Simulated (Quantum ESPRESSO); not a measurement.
# Collinear magnetic orders of Mn2N with Quantum ESPRESSO, part 2 of 3

Aim: find out which collinear order of Mn2N costs least.

Quantum ESPRESSO 7.5; PBEsol; plane waves with GBRV 1.5 PBEsol potentials, no spin-orbit coupling.

So far, absolute magnetization (μB): step 2 (run 1, typed as ferro ++++++++) 18.1.

### Step 3. Run 2 (antiferro +−+++−−−)

pw.in

```
&CONTROL
  calculation = 'scf'
  prefix = 'pwscf'
  outdir = './tmp'
  pseudo_dir = './pseudo'
  disk_io = 'nowf'
/
&SYSTEM
  ibrav = 0
  celldm(1) = 8
  nat = 12
  ntyp = 3
  ecutwfc = 40
  ecutrho = 280
  nbnd = 87
  occupations = 'smearing'
  smearing = 'fd'
  degauss = 0.00367493
  nspin = 2
  starting_magnetization(1) = 0.3
  starting_magnetization(2) = -0.3
  starting_magnetization(3) = 0
/
&ELECTRONS
  conv_thr = 2.4d-08
  electron_maxstep = 150
  mixing_beta = 0.3
/
ATOMIC_SPECIES
Mn1    54.9380 mn_pbesol_v1.5.uspp.F.UPF
Mn2    54.9380 mn_pbesol_v1.5.uspp.F.UPF
N      14.0070 n_pbesol_v1.2.uspp.F.UPF
CELL_PARAMETERS alat
   1.0371544611463    0.0000000000000    0.0000000000000
   0.0000000000000    1.3282226101311    0.0000000000000
   0.0000000000000    0.0000000000000    1.1509540518066
ATOMIC_POSITIONS crystal
Mn1     0.7454643500    0.3765306000    0.0823664100
Mn2     0.2454643500    0.1234694000    0.9176335900
Mn1     0.7545356500    0.1234694000    0.5823664100
Mn1     0.2545356500    0.3765306000    0.4176335900
Mn1     0.7454643500    0.6234694000    0.5823664100
Mn2     0.2454643500    0.8765306000    0.4176335900
Mn2     0.7545356500    0.8765306000    0.0823664100
Mn2     0.2545356500    0.6234694000    0.9176335900
N       0.0000000000    0.3721698000    0.7500000000
N       0.5000000000    0.1278302000    0.2500000000
N       0.0000000000    0.6278302000    0.2500000000
N       0.5000000000    0.8721698000    0.7500000000
K_POINTS automatic
4 4 4 0 0 0
```

Run with:

```bash
$ OMP_NUM_THREADS=1 mpirun -n 4 pw.x -nk 4 -in pw.in > pw.out
```

The log of the run:

```text
[banner, memory and clock lines left out]
Program PWSCF v.7.5 starts

     bravais-lattice index     =            0
     lattice parameter (alat)  =       8.0000  a.u.
     unit-cell volume          =     811.7873 (a.u.)^3
     number of atoms/cell      =           12
     number of atomic types    =            3
     number of electrons       =       140.00
     number of Kohn-Sham states=           87
     kinetic-energy cutoff     =      40.0000  Ry
     charge density cutoff     =     280.0000  Ry
     scf convergence threshold =      2.4E-08
     mixing beta               =       0.3000
     number of iterations used =            8  plain     mixing
     Exchange-correlation= SLA  PW   PSX  PSC
                           (   1   4  10   8   0   0   0)

     celldm(1)=   8.000000  celldm(2)=   0.000000  celldm(3)=   0.000000
     celldm(4)=   0.000000  celldm(5)=   0.000000  celldm(6)=   0.000000

     crystal axes: (cart. coord. in units of alat)
               a(1) = (   1.037154   0.000000   0.000000 )
               a(2) = (   0.000000   1.328223   0.000000 )
               a(3) = (   0.000000   0.000000   1.150954 )

     reciprocal axes: (cart. coord. in units 2 pi/alat)
               b(1) = (  0.964177  0.000000  0.000000 )
               b(2) = (  0.000000  0.752886  0.000000 )
               b(3) = (  0.000000  0.000000  0.868844 )

     PseudoPot. # 1 for Mn read from file:
     mn_pbesol_v1.5.uspp.F.UPF
     Pseudo is Ultrasoft + core correction, Zval = 15.0

     PseudoPot. # 2 for Mn read from file:
     mn_pbesol_v1.5.uspp.F.UPF
     Pseudo is Ultrasoft + core correction, Zval = 15.0

     PseudoPot. # 3 for N  read from file:
     n_pbesol_v1.2.uspp.F.UPF
     Pseudo is Ultrasoft + core correction, Zval =  5.0

     atomic species   valence    mass     pseudopotential
     Mn1              15.00    54.93800     Mn( 1.00)
     Mn2              15.00    54.93800     Mn( 1.00)
     N                 5.00    14.00700     N ( 1.00)

     Starting magnetic structure
     atomic species   magnetization
     Mn1             0.300
     Mn2            -0.300
     N               0.000

     No symmetry found

   Cartesian axes

     site n.     atom                  positions (alat units)
         1        Mn1    tau(   1) = (   0.7731617   0.5001165   0.0948000  )
         2        Mn2    tau(   2) = (   0.2545844   0.1639948   1.0561541  )
         3        Mn1    tau(   3) = (   0.7825700   0.1639948   0.6702770  )
         4        Mn1    tau(   4) = (   0.2639928   0.5001165   0.4806771  )
         5        Mn1    tau(   5) = (   0.7731617   0.8281062   0.6702770  )
         6        Mn2    tau(   6) = (   0.2545844   1.1642278   0.4806771  )
         7        Mn2    tau(   7) = (   0.7825700   1.1642278   0.0948000  )
         8        Mn2    tau(   8) = (   0.2639928   0.8281062   1.0561541  )
         9        N      tau(   9) = (   0.0000000   0.4943243   0.8632155  )
        10        N      tau(  10) = (   0.5185772   0.1697870   0.2877385  )
        11        N      tau(  11) = (   0.0000000   0.8338983   0.2877385  )
        12        N      tau(  12) = (   0.5185772   1.1584356   0.8632155  )

     number of k points=    36  Fermi-Dirac smearing, width (Ry)=  0.0037
                       cart. coord. in units 2pi/alat
        k(    1) = (   0.0000000   0.0000000   0.0000000), wk =   0.0156250
        k(    2) = (   0.0000000   0.0000000   0.2172111), wk =   0.0312500
        k(    3) = (   0.0000000   0.0000000  -0.4344222), wk =   0.0156250
        k(    4) = (   0.0000000   0.1882215   0.0000000), wk =   0.0312500
        k(    5) = (   0.0000000   0.1882215   0.2172111), wk =   0.0312500
        [... 31 further k-points ...]

     Dense  grid:    64209 G-vectors     FFT dimensions: (  45,  60,  50)

     Smooth grid:    27743 G-vectors     FFT dimensions: (  36,  45,  40)

     Check: negative core charge=   -0.000067
     Generating pointlists ...
     new r_m :   0.1896 (alat units)  1.5164 (a.u.) for type    1
     new r_m :   0.1896 (alat units)  1.5164 (a.u.) for type    2
     new r_m :   0.1896 (alat units)  1.5164 (a.u.) for type    3

     Initial potential from superposition of free atoms

     starting charge     135.9993, renormalised to     140.0000
     Starting wfcs are  120 randomized atomic wfcs

     Self-consistent Calculation

     iteration #  1     ecut=    40.00 Ry     beta= 0.30
     Davidson diagonalization with overlap
     ethr =  1.00E-02,  avg # of iterations =  2.0

     total energy              =   -1766.60166998 Ry
     estimated scf accuracy    <      11.48644762 Ry

     total magnetization       =    -0.00 Bohr mag/cell
     absolute magnetization    =    22.03 Bohr mag/cell

     iteration #  2     ecut=    40.00 Ry     beta= 0.30
     Davidson diagonalization with overlap
     ethr =  8.20E-03,  avg # of iterations =  2.1

     total energy              =   -1768.93042828 Ry
     estimated scf accuracy    <       0.85296809 Ry

     total magnetization       =    -0.00 Bohr mag/cell
     absolute magnetization    =    25.21 Bohr mag/cell

     [... further iterations left out ...]

     iteration # 43     ecut=    40.00 Ry     beta= 0.30
     Davidson diagonalization with overlap
     ethr =  5.90E-11,  avg # of iterations =  1.8

     total energy              =   -1769.28086090 Ry
     estimated scf accuracy    <       0.00000021 Ry

     total magnetization       =    -0.00 Bohr mag/cell
     absolute magnetization    =    17.80 Bohr mag/cell

     iteration # 44     ecut=    40.00 Ry     beta= 0.30
     Davidson diagonalization with overlap
     ethr =  5.90E-11,  avg # of iterations =  1.1

     Magnetic moment per site  (integrated on atomic sphere of radius R)
     atom   1 (R=0.190)  charge= 11.9977  magn=  1.7246
     atom   2 (R=0.190)  charge= 12.0017  magn= -1.8825
     atom   3 (R=0.190)  charge= 11.9976  magn=  1.8731
     atom   4 (R=0.190)  charge= 11.9958  magn=  2.0266
     atom   5 (R=0.190)  charge= 12.0000  magn=  1.8821
     atom   6 (R=0.190)  charge= 11.9993  magn= -1.7250
     atom   7 (R=0.190)  charge= 11.9974  magn= -2.0269
     atom   8 (R=0.190)  charge= 11.9959  magn= -1.8728
     atom   9 (R=0.190)  charge=  4.2391  magn= -0.0288
     atom  10 (R=0.190)  charge=  4.2378  magn= -0.0105
     atom  11 (R=0.190)  charge=  4.2394  magn=  0.0105
     atom  12 (R=0.190)  charge=  4.2375  magn=  0.0288

     End of self-consistent calculation

     [... lines left out ...]
     the Fermi energy is    17.1060 ev

!    total energy              =   -1769.28086091 Ry
     estimated scf accuracy    <       0.00000001 Ry
     smearing contrib. (-TS)   =      -0.00765899 Ry
     internal energy E=F+TS    =   -1769.27320192 Ry

     The total energy is F=E-TS. E is the sum of the following terms:
     one-electron contribution =    -729.10065873 Ry
     hartree contribution      =     444.06884575 Ry
     xc contribution           =    -231.97643133 Ry
     ewald contribution        =   -1252.26495761 Ry

     total magnetization       =    -0.00 Bohr mag/cell
     absolute magnetization    =    17.80 Bohr mag/cell

     convergence has been achieved in  44 iterations
```

It took 8.8 min on 4 MPI ranks of Arm Neoverse V1, shared host; peak memory 0.94 GiB.

Spin moment in the atom's sphere by atom:

```
atom  spin moment in the atom's sphere (μB)
 Mn1                                   1.72
 Mn2                                  -1.88
 Mn3                                   1.87
 Mn4                                   2.03
 Mn5                                   1.88
 Mn6                                  -1.73
 Mn7                                  -2.03
 Mn8                                  -1.87
  N9                                  -0.03
 N10                                  -0.01
 N11                                   0.01
 N12                                   0.03
```

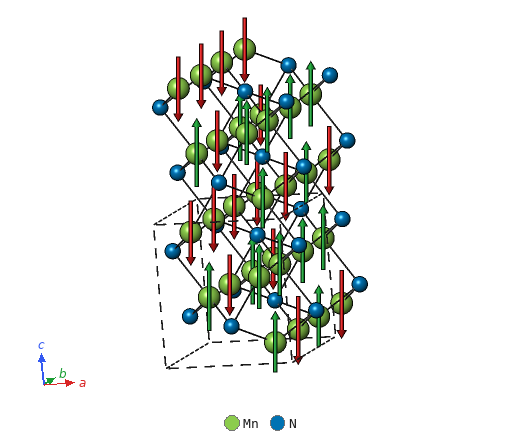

Spin moment in the atom's sphere as arrows, the longest 2.03 μB. Up and down stand for the sign. Arrows give size and sign along the axis of quantisation, drawn up and down the page. The two directions have two colours. 1×2×2 cells are drawn. Some periodic images of atoms are drawn too.

Numbers from this step:

- smearing term TS: 0.1042 eV
- magnetization: 0 μB
- absolute magnetization: 17.80 μB
- final state: antiferromagnetic

### Step 4. Start 3: antiferro +−+−+−−+

pw.in, as its differences from that of step 3:

```diff
@@ -40,3 +40,3 @@
 Mn1     0.7545356500    0.1234694000    0.5823664100
-Mn1     0.2545356500    0.3765306000    0.4176335900
+Mn2     0.2545356500    0.3765306000    0.4176335900
 Mn1     0.7454643500    0.6234694000    0.5823664100
@@ -44,3 +44,3 @@
 Mn2     0.7545356500    0.8765306000    0.0823664100
-Mn2     0.2545356500    0.6234694000    0.9176335900
+Mn1     0.2545356500    0.6234694000    0.9176335900
 N       0.0000000000    0.3721698000    0.7500000000
```

The log of the run:

```text
     [... lines left out ...]
Program PWSCF v.7.5 starts
     [... lines left out ...]
     number of atoms/cell      =           12
     [... lines left out ...]
     number of electrons       =       140.00
     number of Kohn-Sham states=           87
     kinetic-energy cutoff     =      40.0000  Ry
     charge density cutoff     =     280.0000  Ry
     scf convergence threshold =      2.4E-08
     [... lines left out ...]
     No symmetry found
     [... lines left out ...]
     number of k points=    36  Fermi-Dirac smearing, width (Ry)=  0.0037
     [... lines left out ...]
     iteration # 46     ecut=    40.00 Ry     beta= 0.30
     [... lines left out ...]
     Magnetic moment per site  (integrated on atomic sphere of radius R)
     atom   1 (R=0.190)  charge= 12.0000  magn=  1.7459
     atom   2 (R=0.190)  charge= 12.0015  magn= -1.7462
     atom   3 (R=0.190)  charge= 11.9976  magn=  2.0733
     atom   4 (R=0.190)  charge= 11.9959  magn= -2.0728
     atom   5 (R=0.190)  charge= 11.9962  magn=  1.8696
     atom   6 (R=0.190)  charge= 11.9978  magn= -1.8700
     atom   7 (R=0.190)  charge= 11.9963  magn= -2.1615
     atom   8 (R=0.190)  charge= 11.9947  magn=  2.1611
     atom   9 (R=0.190)  charge=  4.2425  magn= -0.0389
     atom  10 (R=0.190)  charge=  4.2408  magn=  0.0389
     atom  11 (R=0.190)  charge=  4.2440  magn=  0.0203
     atom  12 (R=0.190)  charge=  4.2424  magn= -0.0203
     [... lines left out ...]
     the Fermi energy is    17.1107 ev
!    total energy              =   -1769.30439694 Ry
     estimated scf accuracy    <       0.00000001 Ry
     smearing contrib. (-TS)   =      -0.00650272 Ry
     [... lines left out ...]
     total magnetization       =     0.00 Bohr mag/cell
     absolute magnetization    =    18.73 Bohr mag/cell
     convergence has been achieved in  46 iterations
```

Run time: 9.2 min. Hardware: 4 MPI ranks; peak memory 0.97 GiB; 37 min of CPU time.

Spin moment in the atom's sphere by atom:

```
atom  spin moment in the atom's sphere (μB)
 Mn1                                   1.75
 Mn2                                  -1.75
 Mn3                                   2.07
 Mn4                                  -2.07
 Mn5                                   1.87
 Mn6                                  -1.87
 Mn7                                  -2.16
 Mn8                                   2.16
  N9                                  -0.04
 N10                                   0.04
 N11                                   0.02
 N12                                  -0.02
```

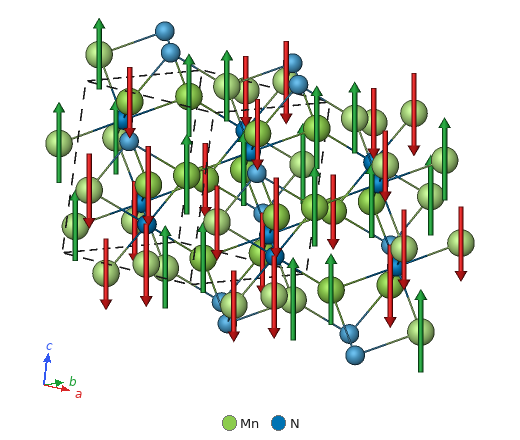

Spin moment in the atom's sphere as arrows, the longest 2.16 μB. Up and down stand for the sign. Arrows give size and sign along the axis of quantisation, drawn up and down the page. The two directions have two colours. 2×1×1 cells are drawn. Some periodic images of atoms are drawn too.

Read from the output:

| Property | Result |
| --- | --- |
| smearing term TS | 0.08847 eV |
| magnetization | 0 μB |
| absolute magnetization | 18.73 μB |
| final state | antiferromagnetic |

### Step 5. Ranking

An order is kept where moments of 0.15 μB or more survive with the typed signs; meshes match where a doubled cell samples the same k points as the first cell.

Orders:

```
             start        final state  typed order kept  energy over the lowest (meV a seeded atom)  largest site moment (μB)  net moment (μB a cell of the first run)  mesh matched  CPU time (s)
    ferro ++++++++      ferromagnetic               yes                                           0                     1.929                                    16.72           yes         636.3
antiferro +-+++---  antiferromagnetic               yes                                       70.09                     2.027                                        0           yes          2106
antiferro +-+-+--+  antiferromagnetic               yes                                       30.06                     2.161                                        0           yes          2216
```

### Step 6. The lowest state again, with its states saved

pw.in

```
&CONTROL
  calculation = 'scf'
  prefix = 'pwscf'
  outdir = './tmp'
  pseudo_dir = './pseudo'
  disk_io = 'low'
/
&SYSTEM
  ibrav = 0
  celldm(1) = 8
  nat = 12
  ntyp = 2
  ecutwfc = 40
  ecutrho = 280
  nbnd = 109
  occupations = 'smearing'
  smearing = 'fd'
  degauss = 0.00367493
  nspin = 2
  starting_magnetization(1) = 0.3
  starting_magnetization(2) = 0
/
&ELECTRONS
  conv_thr = 2.4d-08
  electron_maxstep = 150
  mixing_beta = 0.3
/
ATOMIC_SPECIES
Mn     54.9380 mn_pbesol_v1.5.uspp.F.UPF
N      14.0070 n_pbesol_v1.2.uspp.F.UPF
CELL_PARAMETERS alat
   1.0371544611463    0.0000000000000    0.0000000000000
   0.0000000000000    1.3282226101311    0.0000000000000
   0.0000000000000    0.0000000000000    1.1509540518066
ATOMIC_POSITIONS crystal
Mn      0.7454643500    0.3765306000    0.0823664100
Mn      0.2454643500    0.1234694000    0.9176335900
Mn      0.7545356500    0.1234694000    0.5823664100
Mn      0.2545356500    0.3765306000    0.4176335900
Mn      0.7454643500    0.6234694000    0.5823664100
Mn      0.2454643500    0.8765306000    0.4176335900
Mn      0.7545356500    0.8765306000    0.0823664100
Mn      0.2545356500    0.6234694000    0.9176335900
N       0.0000000000    0.3721698000    0.7500000000
N       0.5000000000    0.1278302000    0.2500000000
N       0.0000000000    0.6278302000    0.2500000000
N       0.5000000000    0.8721698000    0.7500000000
K_POINTS automatic
4 4 4 0 0 0
```

The log of the run:

```text
     [... lines left out ...]
Program PWSCF v.7.5 starts
     [... lines left out ...]
     number of atoms/cell      =           12
     [... lines left out ...]
     number of electrons       =       140.00
     number of Kohn-Sham states=          109
     kinetic-energy cutoff     =      40.0000  Ry
     charge density cutoff     =     280.0000  Ry
     scf convergence threshold =      2.4E-08
     [... lines left out ...]
      8 Sym. Ops., with inversion, found ( 6 have fractional translation)
     [... lines left out ...]
     number of k points=    27  Fermi-Dirac smearing, width (Ry)=  0.0037
     [... lines left out ...]
     iteration # 13     ecut=    40.00 Ry     beta= 0.30
     [... lines left out ...]
     Magnetic moment per site  (integrated on atomic sphere of radius R)
     atom   1 (R=0.190)  charge= 12.0006  magn=  1.9288
     atom   2 (R=0.190)  charge= 12.0006  magn=  1.9288
     atom   3 (R=0.190)  charge= 12.0006  magn=  1.9288
     atom   4 (R=0.190)  charge= 12.0006  magn=  1.9288
     atom   5 (R=0.190)  charge= 12.0006  magn=  1.9288
     atom   6 (R=0.190)  charge= 12.0006  magn=  1.9288
     atom   7 (R=0.190)  charge= 12.0006  magn=  1.9288
     atom   8 (R=0.190)  charge= 12.0006  magn=  1.9288
     atom   9 (R=0.190)  charge=  4.2273  magn= -0.1212
     atom  10 (R=0.190)  charge=  4.2273  magn= -0.1212
     atom  11 (R=0.190)  charge=  4.2273  magn= -0.1212
     atom  12 (R=0.190)  charge=  4.2273  magn= -0.1212
     [... lines left out ...]
     the Fermi energy is    17.0376 ev
!    total energy              =   -1769.32207056 Ry
     estimated scf accuracy    <          3.7E-09 Ry
     smearing contrib. (-TS)   =      -0.00525385 Ry
     [... lines left out ...]
     total magnetization       =    16.72 Bohr mag/cell
     absolute magnetization    =    18.08 Bohr mag/cell
     convergence has been achieved in  13 iterations
```

Elapsed: 2.8 min, on 4 MPI ranks; peak memory 0.82 GiB.

Read from the output:

| Item | Value |
| --- | --- |
| smearing term TS | 0.07148 eV |
| magnetization | 16.72 μB |
| absolute magnetization | 18.08 μB |
| final state | ferromagnetic |
| largest moment | 1.929 μB |

[end of part 2 of 3]

[Logs and program files are shortened in this print: banners, set-up blocks, solver, clock and traceback lines can be left out without a mark of their own.]

[Logs are printed without paths, hosts, clocks, repeated set-up lines and the standing remarks that a program may print on its own settings, such as how far it seeks lower states.]

[Hosts, paths, dates, database ids (printed as entryN), source tags and the programs' standing remarks are cut or masked in the printed files.]

[Where a cell is said to come from a database of computed structures, the database is the Materials Project.]
